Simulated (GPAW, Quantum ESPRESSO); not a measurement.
Consider LiPd (P-6m2).

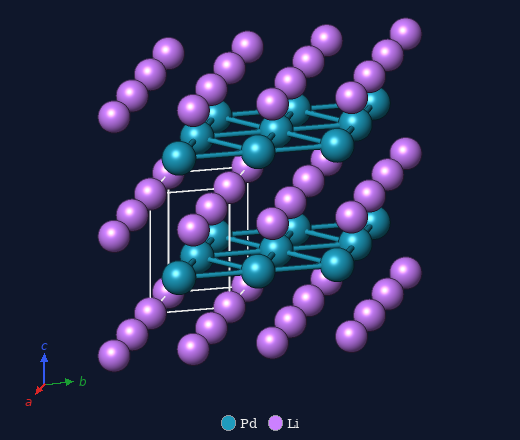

The structure (palladium blue, lithium purple). 3×3×2 cells are drawn. Some periodic images of atoms are drawn too.

```
Pd Li
1.0
     2.76730    0.00000    0.00000
    -1.38365    2.39655    0.00000
     0.00000    0.00000    4.13060
Pd Li
1 1
Direct
  0.33333 0.66667 0.50000
  0.00000 0.00000 0.00000
```

Absorber: atom 1, with 6 Li at 2.61 Å and 6 Pd at 2.77 Å (anticuboctahedral, as in hcp, site symmetry -6m2). Method: GPAW, LDA, excited-electron core hole (neutral cell), 16-atom cell with 6.3 Å between holes, 6×6×6 k points, dipole transitions, Gaussian full width 2.25 eV up to 4 eV, rising linearly to 3.5 eV at 25 eV.

**Question.** Where do the maxima of the Pd L₃ edge fall?

Main maxima up to 30 eV above the zero (height): 1.6 eV (0.95), 7.6 eV (1.20), 11.6 eV (1.40) and 27.2 eV (1.16). At an L edge the dipole rule selects empty d (and weakly s) states on the absorber. 

The Pd L₃ spectrum (energy from the lowest empty level; intensity scaled to a mean of 1 over the first 20 eV; polarised curves are means over the symmetry-equivalent atoms):

```
E (eV)  isotropic  ε ⊥ c  ε ∥ c
  -2.0       0.02   0.02   0.01
  -0.5       0.33   0.36   0.26
   1.0       0.89   0.93   0.82
   2.5       0.90   0.86   0.99
   4.0       0.74   0.65   0.91
   5.5       0.72   0.67   0.81
   7.0       1.15   1.07   1.30
   8.5       1.14   1.04   1.33
  10.0       1.18   1.14   1.28
  11.5       1.40   1.37   1.45
  13.0       1.18   1.16   1.21
  14.5       1.01   1.04   0.94
  16.0       1.01   1.11   0.82
  17.5       0.95   1.08   0.70
  19.0       0.83   0.88   0.73
  20.5       0.82   0.79   0.88
  22.0       0.84   0.82   0.89
  23.5       0.86   0.85   0.88
  25.0       1.01   0.99   1.04
  26.5       1.14   1.13   1.16
  28.0       1.14   1.15   1.13
  29.5       1.11   1.11   1.12
  31.0       1.21   1.18   1.27
```

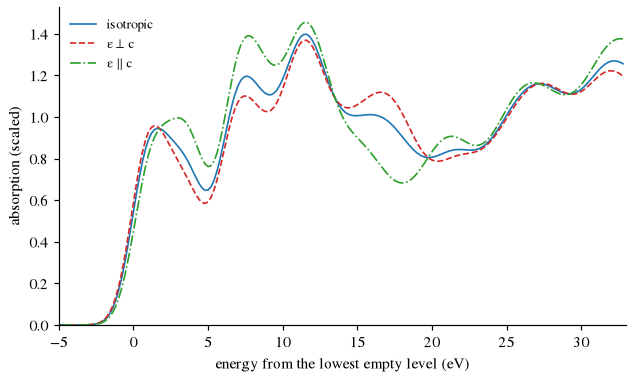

The Pd L₃ edge.

Only the L₃ part is meant: spin–orbit coupling of the core level isn't computed and the L₂ copy isn't added. The script folds with a Gaussian, whereas the core hole's own line is a Lorentzian, so the onset is too steep and the first peak too high. The holes are only 6.3 Å apart, so the shape is probably not converged with cell size; no larger cell was run here. The structure is a published determination, not relaxed.

Wall times of the underlying runs (GPAW, LDA, LiPd, cutoff 500 eV), all on 4 MPI ranks of Arm Neoverse V2, shared host:

| run | atoms | k-mesh | spectrum's k-mesh | empty bands | core hole | wall time |
| --- | --- | --- | --- | --- | --- | --- |
| SCF | 2 | 10×10×6 | – | – | – | 6.3 s |
| core-level spectrum | 16 | 5×5×5 | 6×6×6 | 173 | XCH | 15 min |

[Banner, clock and machine lines of the logs are left out without a mark of their own.]

[Logs are printed without paths, hosts, clocks, repeated set-up lines and the standing remarks that a program may print on its own settings, such as how far it seeks lower states.]

[Hosts, paths, dates, database ids (printed as entryN), source tags and the programs' standing remarks are cut or masked in the printed files.]

[Lists of maxima count a maximum above −3 eV only where it reaches 4 % of the highest in the window and stands out from its surroundings by 2 % of it (1.5 % where it reaches 55 %); shoulders and weaker maxima are passed over, and of the rest the first, up to two pre-edge ones and the few strongest are named.]

[This study's Quantum ESPRESSO runs used version 7.5.]
